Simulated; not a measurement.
# Si2H6: geometry relaxation

System: Si2H6.
Method: RKS PBE0-D4/def2-TZVP.

Figures and captions count atoms from 1; the log counts them from 0 in places.

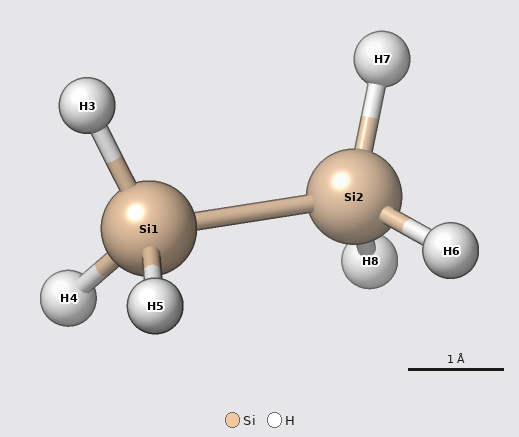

The input geometry (ball-and-stick view, seen at a tilt; atoms are numbered from 1 in the order of the input). Bond lengths as drawn: H–Si 1.49 Å and Si–Si 2.35 Å.

### Results in brief

```json
{"quantity": "outcome", "value": "converged"}
{"quantity": "total energy", "value": "−15846.3401 eV"}
{"quantity": "mean-field energy", "value": "−15846.2306 eV"}
{"quantity": "dispersion energy", "value": "−0.1094 eV"}
{"quantity": "SCF solution under orbital rotations", "value": "stable"}
{"quantity": "largest force (length of the vector) at the end", "value": "under 0.001 eV/Å"}
{"quantity": "dipole moment", "value": "0.00 D"}
{"quantity": "hardware", "value": "4 threads of Arm Neoverse V2, 23 GiB of memory available, shared host"}
{"quantity": "wall time", "value": "9 s (CPU time 32 s)"}
{"quantity": "peak memory", "value": "0.59 GiB"}
```

### Input file
```yaml
crystal:
  periodic: [false, false, false]
  atoms:
    - {symbol: Si, position_ang: [0.906757, 0.053552, 1.316249]}
    - {symbol: Si, position_ang: [-1.277745, -0.330244, 0.551772]}
    - {symbol: H, position_ang: [1.806807, -1.068110, 0.942001]}
    - {symbol: H, position_ang: [1.451625, 1.317919, 0.753616]}
    - {symbol: H, position_ang: [0.911221, 0.177332, 2.801098]}
    - {symbol: H, position_ang: [-2.208548, -0.488082, 1.704418]}
    - {symbol: H, position_ang: [-1.352052, -1.568505, -0.268243]}
    - {symbol: H, position_ang: [-1.762878, 0.811937, -0.269555]}
basis:
  gaussian: {orbitals: def2-TZVP}
hamiltonian: {xc: pbe0, dispersion: d4}
relax: {f_tol: 0.005, max_steps: 200}
```

Launch command:
```bash
dft run in.yaml --threads 4 --pin off --events-out ev --progress --plain --max-ram 9574MiB
```

### Log
```
Functional definition: PBE0
  name "PBE0"
  cite "Adamo & Barone, J. Chem. Phys. 110, 6158 (1999) doi:10.1063/1.478522"
  cite "Perdew, Burke & Ernzerhof, Phys. Rev. Lett. 77, 3865 (1996) doi:10.1103/PhysRevLett.77.3865"
  parent pbe
  parameter a = 0.25
  parameter kappa = 0.804
  parameter beta = 0.06672455060314922
  exchange = (1 - a)*pbe_x(kappa = kappa, mu = beta*pi^2/3) + a*exact_x
  correlation = pbe_c(beta = beta)
800 factors; their error is unknown
mean field evaluation 1: about -15845.7031 eV, gradient 1.1e1 eV
mean field evaluation 2: about -15846.0611 eV, gradient 4.5e0 eV
mean field evaluation 4: about -15846.1210 eV, gradient 1.9e-1 eV
mean field evaluation 8: about -15846.1867 eV, gradient 1.5e-2 eV
mean field -15846.18672016 eV, -582.3366210348 hartree, gradient 8.0e-5 eV, S^2 0.000000; 0 other end points of the search recorded, 0 dependent functions left out
the calculation of the forces begins
reference -15846.18675382 eV, -582.3366222716 hartree; 17, 17 occupied and 93, 93 virtual orbitals, 800 factors
relax step   1: F+E_penalty+E_count = -15846.29590241 eV  Δ(F+E_penalty+E_count) = +0.000e0 eV  max|allowed force component| = 1.359e-1 eV/Å  Δτ_max = 0.0000 Å  (20 SCF iters, accepted)
these checks for a lower state are left out or cut short: starts, cluster_reference, orbital_swaps, neighbouring_geometries, increment
800 factors; their error is unknown
mean field evaluation 16: about -15846.1878 eV, gradient 1.0e-1 eV
mean field -15846.18782725 eV, -582.3366617196 hartree, gradient 6.1e-5 eV, S^2 0.000000; 0 other end points of the search recorded, 0 dependent functions left out
[... from here on the field's lines of each further geometry are left out, up to the last ...]
relax step   2: F+E_penalty+E_count = -15846.29709937 eV  Δ(F+E_penalty+E_count) = -1.197e-3 eV  max|allowed force component| = 2.725e-2 eV/Å  Δτ_max = 0.0150 Å  (22 SCF iters, accepted)
relax step   3: F+E_penalty+E_count = -15846.30151671 eV  Δ(F+E_penalty+E_count) = -4.417e-3 eV  max|allowed force component| = 2.499e-2 eV/Å  Δτ_max = 0.1036 Å  (22 SCF iters, accepted)
relax step   4: F+E_penalty+E_count = -15846.30202573 eV  Δ(F+E_penalty+E_count) = -5.090e-4 eV  max|allowed force component| = 1.094e-2 eV/Å  Δτ_max = 0.0086 Å  (22 SCF iters, accepted)
relax step   5: F+E_penalty+E_count = -15846.31415593 eV  Δ(F+E_penalty+E_count) = -1.213e-2 eV  max|allowed force component| = 1.506e-2 eV/Å  Δτ_max = 0.1533 Å  (22 SCF iters, accepted)
relax step   6: F+E_penalty+E_count = -15846.30311426 eV  Δ(F+E_penalty+E_count) = +1.104e-2 eV  max|allowed force component| = 3.716e-1 eV/Å  Δτ_max = 0.1950 Å  (23 SCF iters, rejected (line search))
relax step   7: F+E_penalty+E_count = -15846.32316397 eV  Δ(F+E_penalty+E_count) = -9.008e-3 eV  max|allowed force component| = 1.853e-2 eV/Å  Δτ_max = 0.0975 Å  (22 SCF iters, accepted)
relax step   8: F+E_penalty+E_count = -15846.33005727 eV  Δ(F+E_penalty+E_count) = -6.893e-3 eV  max|allowed force component| = 8.783e-2 eV/Å  Δτ_max = 0.0998 Å  (22 SCF iters, accepted)
relax step   9: F+E_penalty+E_count = -15846.33261200 eV  Δ(F+E_penalty+E_count) = -2.555e-3 eV  max|allowed force component| = 1.352e-1 eV/Å  Δτ_max = 0.0841 Å  (20 SCF iters, accepted)
relax step  10: F+E_penalty+E_count = -15846.33645319 eV  Δ(F+E_penalty+E_count) = -3.841e-3 eV  max|allowed force component| = 1.531e-1 eV/Å  Δτ_max = 0.0301 Å  (21 SCF iters, accepted)
relax step  11: F+E_penalty+E_count = -15846.33927329 eV  Δ(F+E_penalty+E_count) = -2.820e-3 eV  max|allowed force component| = 4.721e-3 eV/Å  Δτ_max = 0.0429 Å  (21 SCF iters, accepted)
relax step  12: F+E_penalty+E_count = -15846.33994640 eV  Δ(F+E_penalty+E_count) = -6.731e-4 eV  max|allowed force component| = 1.179e-2 eV/Å  Δτ_max = 0.0411 Å  (20 SCF iters, accepted)
relax step  13: F+E_penalty+E_count = -15846.33997959 eV  Δ(F+E_penalty+E_count) = -3.318e-5 eV  max|allowed force component| = 1.988e-2 eV/Å  Δτ_max = 0.0265 Å  (21 SCF iters, accepted)
relax step  14: F+E_penalty+E_count = -15846.34003695 eV  Δ(F+E_penalty+E_count) = -5.736e-5 eV  max|allowed force component| = 6.220e-3 eV/Å  Δτ_max = 0.0058 Å  (19 SCF iters, accepted)
the calculation of the forces begins
reference -15846.23064315 eV, -582.3382351749 hartree; 17, 17 occupied and 93, 93 virtual orbitals, 800 factors
relax step  15: F+E_penalty+E_count = -15846.34005884 eV  Δ(F+E_penalty+E_count) = -2.190e-5 eV  max|allowed force component| = 3.106e-4 eV/Å  Δτ_max = 0.0034 Å  (18 SCF iters, accepted)
800 factors; their error is unknown
mean field evaluation 96: about -15846.1648 eV, gradient 1.0e-1 eV
```

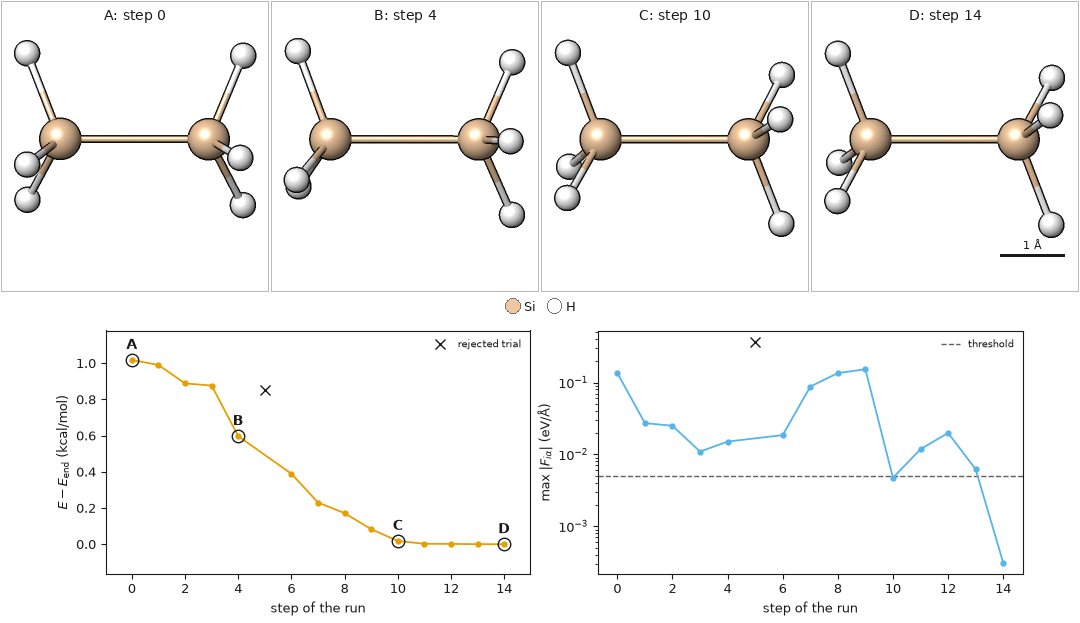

Frames of the relaxation (ball-and-stick view, seen on its broad side) above the curves, on which the letters mark them (the first geometry is step 0 here and step 1 in the log).

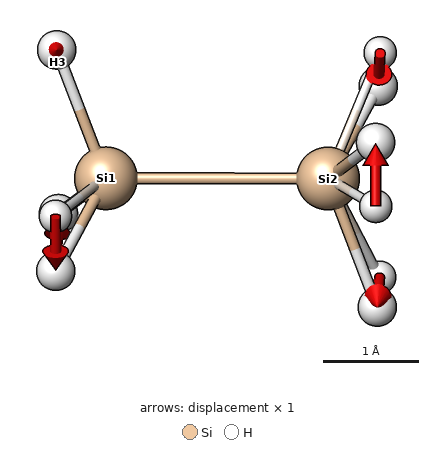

Start (faint) and end (solid) with the displacements as red arrows, at true length (ball-and-stick view, seen on its broad side). The two geometries are laid on each other by the best rigid fit. Over 14 geometry steps the energy falls by 1.02 kcal/mol. Largest force component: 0.14 eV/Å at the start, 0.00031 eV/Å at the end. The line search rejected the trial step at point 5 (counted from 0) and went back. The largest moves after the best rigid fit, 0.68 Å, are those of H4, H6 and H7. By element the largest moves are H 0.68 Å, Si 0.01 Å. Among the contacts that change: Si1–Si2 2.346 → 2.339 Å. (Atoms are counted from 1 in the order of the input.)

```
mean field -15846.23060969 eV, -582.3382339451 hartree, gradient 1.1e-5 eV, S^2 0.000000; 1 other end points of the search recorded, 0 dependent functions left out
the calculation of the forces begins
reference -15846.23064315 eV, -582.3382351749 hartree; 17, 17 occupied and 93, 93 virtual orbitals, 800 factors
Total energy: -15846.34009231 eV, -582.3422573572 hartree
Atom 0 at     0.897867     0.054258     1.323401 Å, force     0.000038    -0.000017     0.000003 eV/Å
Atom 1 at    -1.279091    -0.327803     0.559479 Å, force     0.000008     0.000025    -0.000005 eV/Å
Atom 2 at     1.598373    -1.238102     1.551623 Å, force     0.000035     0.000000    -0.000311 eV/Å
Atom 3 at     1.665270     0.840909     0.320783 Å, force     0.000060     0.000275     0.000161 eV/Å
Atom 4 at     0.869661     0.812605     2.602891 Å, force    -0.000077    -0.000164     0.000049 eV/Å
Atom 5 at    -2.044332    -1.120803     1.558743 Å, force    -0.000160     0.000177     0.000073 eV/Å
Atom 6 at    -1.250519    -1.079707    -0.723800 Å, force    -0.000035    -0.000287     0.000183 eV/Å
Atom 7 at    -1.982042     0.964442     0.338237 Å, force     0.000130    -0.000010    -0.000153 eV/Å
Dipole moment:    -0.000012     0.000001     0.000016 e Å
```

### Trajectory as extended XYZ (Å, eV, eV/Å), 15 frames, from step=1 to step=15
```
8
Properties=species:S:1:pos:R:3:forces:R:3 step=1 energy=-15846.29590
Si    0.9068    0.0536    1.3162    0.0304   0.0438   0.1147
Si   -1.2777   -0.3302    0.5518   -0.1359  -0.0004   0.0245
H     1.8068   -1.0681    0.9420    0.0083  -0.0105  -0.0250
H     1.4516    1.3179    0.7536    0.0006  -0.0171  -0.0359
H     0.9112    0.1773    2.8011   -0.0079  -0.0117  -0.0386
H    -2.2085   -0.4881    1.7044    0.0434  -0.0010  -0.0133
H    -1.3521   -1.5685   -0.2682    0.0296   0.0038  -0.0190
H    -1.7629    0.8119   -0.2696    0.0315  -0.0069  -0.0074
8
Properties=species:S:1:pos:R:3:forces:R:3 step=2 energy=-15846.29710
Si    0.9032    0.0548    1.3228   -0.0059   0.0081   0.0123
Si   -1.2835   -0.3295    0.5548   -0.0015   0.0027   0.0170
H     1.7992   -1.0677    0.9382    0.0041  -0.0079   0.0036
H     1.4463    1.3115    0.7411    0.0042  -0.0027   0.0034
H     0.9081    0.1773    2.8060    0.0125   0.0062  -0.0176
H    -2.2049   -0.4914    1.7124   -0.0039  -0.0043  -0.0272
H    -1.3393   -1.5642   -0.2729   -0.0039   0.0045  -0.0003
H    -1.7540    0.8150   -0.2710   -0.0057  -0.0068   0.0089
8
Properties=species:S:1:pos:R:3:forces:R:3 step=3 energy=-15846.30152
Si    0.9048    0.0560    1.3250   -0.0248  -0.0053  -0.0068
Si   -1.2857   -0.3297    0.5572    0.0250   0.0049   0.0073
H     1.7760   -1.1121    1.0264   -0.0086  -0.0047   0.0064
H     1.4858    1.2561    0.6655   -0.0033  -0.0070  -0.0093
H     0.9077    0.2804    2.7955   -0.0049   0.0090  -0.0030
H    -2.1994   -0.5941    1.7008    0.0077  -0.0085   0.0008
H    -1.3206   -1.5055   -0.3533    0.0077   0.0069  -0.0054
H    -1.7935    0.8547   -0.1857    0.0013   0.0047   0.0100
8
Properties=species:S:1:pos:R:3:forces:R:3 step=4 energy=-15846.30203
Si    0.9027    0.0557    1.3252   -0.0044  -0.0012  -0.0072
Si   -1.2842   -0.3292    0.5579    0.0095  -0.0002   0.0008
H     1.7702   -1.1160    1.0303   -0.0023  -0.0030   0.0108
H     1.4837    1.2517    0.6584    0.0039  -0.0070  -0.0044
H     0.9045    0.2864    2.7945    0.0007   0.0109  -0.0006
H    -2.1951   -0.6000    1.7021   -0.0010  -0.0103  -0.0021
H    -1.3145   -1.5011   -0.3576   -0.0003   0.0073  -0.0064
H    -1.7921    0.8584   -0.1795   -0.0061   0.0036   0.0091
8
Properties=species:S:1:pos:R:3:forces:R:3 step=5 energy=-15846.31416
Si    0.9015    0.0554    1.3245   -0.0058  -0.0009  -0.0021
Si   -1.2827   -0.3290    0.5583    0.0059   0.0010   0.0022
H     1.7290   -1.1709    1.1674   -0.0057  -0.0007   0.0148
H     1.5357    1.1565    0.5508    0.0043  -0.0134  -0.0073
H     0.8868    0.4352    2.7628   -0.0002   0.0137  -0.0080
H    -2.1604   -0.7479    1.6841    0.0051  -0.0135  -0.0065
H    -1.2892   -1.4025   -0.4716    0.0011   0.0135  -0.0081
H    -1.8455    0.9089   -0.0450   -0.0048   0.0003   0.0151
8
Properties=species:S:1:pos:R:3:forces:R:3 step=6 energy=-15846.30311 accepted=F
Si    0.8998    0.0550    1.3235    0.2864   0.0495   0.1092
Si   -1.2806   -0.3286    0.5589   -0.2932  -0.0479  -0.0984
H     1.6767   -1.2402    1.3418   -0.1854   0.3499   0.0152
H     1.6019    1.0352    0.4142   -0.1549  -0.2654   0.2411
H     0.8645    0.6245    2.7222    0.0347  -0.1373  -0.3716
H    -2.1161   -0.9361    1.6609    0.2025   0.1464  -0.3075
H    -1.2572   -1.2767   -0.6163   -0.0309   0.2574   0.2938
H    -1.9137    0.9728    0.1262    0.1407  -0.3526   0.1182
8
Properties=species:S:1:pos:R:3:forces:R:3 step=7 energy=-15846.32316
Si    0.9002    0.0552    1.3240   -0.0017  -0.0004  -0.0008
Si   -1.2815   -0.3287    0.5589    0.0023   0.0002   0.0003
H     1.6995   -1.1981    1.2561   -0.0075   0.0066   0.0158
H     1.5668    1.0895    0.4872    0.0026  -0.0185  -0.0016
H     0.8772    0.5280    2.7348    0.0024   0.0114  -0.0146
H    -2.1347   -0.8402    1.6656    0.0076  -0.0107  -0.0134
H    -1.2745   -1.3335   -0.5388   -0.0016   0.0185  -0.0025
H    -1.8778    0.9335    0.0436   -0.0040  -0.0071   0.0169
8
Properties=species:S:1:pos:R:3:forces:R:3 step=8 energy=-15846.33006
Si    0.8984    0.0549    1.3242    0.0674   0.0148   0.0151
Si   -1.2803   -0.3283    0.5593   -0.0615  -0.0149  -0.0219
H     1.6690   -1.2230    1.3472   -0.0428   0.0776   0.0144
H     1.5975    1.0189    0.4239   -0.0316  -0.0694   0.0564
H     0.8696    0.6220    2.7045    0.0096  -0.0217  -0.0878
H    -2.1076   -0.9334    1.6443    0.0440   0.0251  -0.0769
H    -1.2604   -1.2611   -0.6060   -0.0099   0.0676   0.0649
H    -1.9110    0.9557    0.1341    0.0247  -0.0790   0.0357
8
Properties=species:S:1:pos:R:3:forces:R:3 step=9 energy=-15846.33261
Si    0.8954    0.0552    1.3250    0.1352   0.0374   0.0034
Si   -1.2798   -0.3277    0.5615   -0.0979  -0.0434  -0.0568
H     1.6398   -1.2375    1.4210   -0.0566   0.1170   0.0111
H     1.6213    0.9556    0.3738   -0.0709  -0.1040   0.1202
H     0.8650    0.6972    2.6748    0.0195  -0.0469  -0.1259
H    -2.0847   -1.0089    1.6223    0.0626   0.0600  -0.1200
H    -1.2464   -1.1967   -0.6567   -0.0244   0.0977   0.1295
H    -1.9354    0.9685    0.2097    0.0325  -0.1179   0.0386
8
Properties=species:S:1:pos:R:3:forces:R:3 step=10 energy=-15846.33645
Si    0.8958    0.0537    1.3242    0.1459   0.0474   0.0277
Si   -1.2759   -0.3267    0.5605   -0.1531  -0.0457  -0.0521
H     1.6349   -1.2359    1.4505   -0.0415   0.0618  -0.0024
H     1.6317    0.9334    0.3679   -0.0447  -0.0664   0.0584
H     0.8723    0.7205    2.6586   -0.0074  -0.0305  -0.0722
H    -2.0792   -1.0294    1.6033    0.0509   0.0308  -0.0531
H    -1.2542   -1.1732   -0.6690    0.0088   0.0586   0.0704
H    -1.9503    0.9635    0.2353    0.0410  -0.0561   0.0232
8
Properties=species:S:1:pos:R:3:forces:R:3 step=11 energy=-15846.33927
Si    0.8979    0.0545    1.3235    0.0020   0.0004  -0.0007
Si   -1.2794   -0.3280    0.5595    0.0007  -0.0004   0.0000
H     1.6205   -1.2353    1.4892   -0.0027   0.0001   0.0039
H     1.6452    0.8963    0.3509    0.0001  -0.0038  -0.0013
H     0.8690    0.7553    2.6354   -0.0009   0.0032  -0.0031
H    -2.0642   -1.0645    1.5865    0.0015  -0.0027  -0.0027
H    -1.2530   -1.1362   -0.6892    0.0003   0.0042  -0.0008
H    -1.9607    0.9637    0.2757   -0.0009  -0.0010   0.0047
8
Properties=species:S:1:pos:R:3:forces:R:3 step=12 energy=-15846.33995
Si    0.8986    0.0542    1.3237   -0.0118  -0.0021  -0.0032
Si   -1.2789   -0.3277    0.5591    0.0035   0.0013   0.0053
H     1.6066   -1.2385    1.5277   -0.0006   0.0078   0.0007
H     1.6567    0.8629    0.3313    0.0039  -0.0036   0.0040
H     0.8681    0.7908    2.6161    0.0035  -0.0016  -0.0055
H    -2.0509   -1.0990    1.5703    0.0003   0.0001  -0.0046
H    -1.2512   -1.1019   -0.7111   -0.0008   0.0033   0.0019
H    -1.9737    0.9650    0.3143    0.0021  -0.0052   0.0014
8
Properties=species:S:1:pos:R:3:forces:R:3 step=13 energy=-15846.33998
Si    0.8967    0.0551    1.3221    0.0199  -0.0049   0.0141
Si   -1.2807   -0.3288    0.5605    0.0033   0.0065  -0.0111
H     1.5983   -1.2370    1.5501   -0.0046   0.0011   0.0005
H     1.6684    0.8412    0.3218   -0.0145  -0.0010  -0.0015
H     0.8701    0.8127    2.6024   -0.0028  -0.0021  -0.0040
H    -2.0473   -1.1221    1.5591    0.0071   0.0064  -0.0047
H    -1.2494   -1.0804   -0.7233   -0.0053   0.0026   0.0062
H    -1.9810    0.9651    0.3385   -0.0031  -0.0085   0.0004
8
Properties=species:S:1:pos:R:3:forces:R:3 step=14 energy=-15846.34004
Si    0.8977    0.0538    1.3242    0.0012   0.0033  -0.0062
Si   -1.2789   -0.3273    0.5590   -0.0011  -0.0039   0.0047
H     1.5981   -1.2382    1.5545   -0.0019  -0.0002  -0.0007
H     1.6644    0.8381    0.3192    0.0037   0.0017   0.0028
H     0.8700    0.8145    2.6023   -0.0005  -0.0003  -0.0011
H    -2.0420   -1.1226    1.5580   -0.0043   0.0003  -0.0019
H    -1.2507   -1.0771   -0.7256    0.0012  -0.0010   0.0010
H    -1.9833    0.9646    0.3398    0.0016   0.0001   0.0014
8
Properties=species:S:1:pos:R:3:forces:R:3 step=15 energy=-15846.34006
Si    0.8979    0.0543    1.3234    0.0000   0.0000   0.0000
Si   -1.2791   -0.3278    0.5595    0.0000   0.0000   0.0000
H     1.5984   -1.2381    1.5516    0.0000   0.0000  -0.0003
H     1.6653    0.8409    0.3208    0.0001   0.0003   0.0002
H     0.8697    0.8126    2.6029   -0.0001  -0.0002   0.0000
H    -2.0443   -1.1208    1.5587   -0.0002   0.0002   0.0001
H    -1.2505   -1.0797   -0.7238    0.0000  -0.0003   0.0002
H    -1.9820    0.9644    0.3382    0.0001   0.0000  -0.0002
```
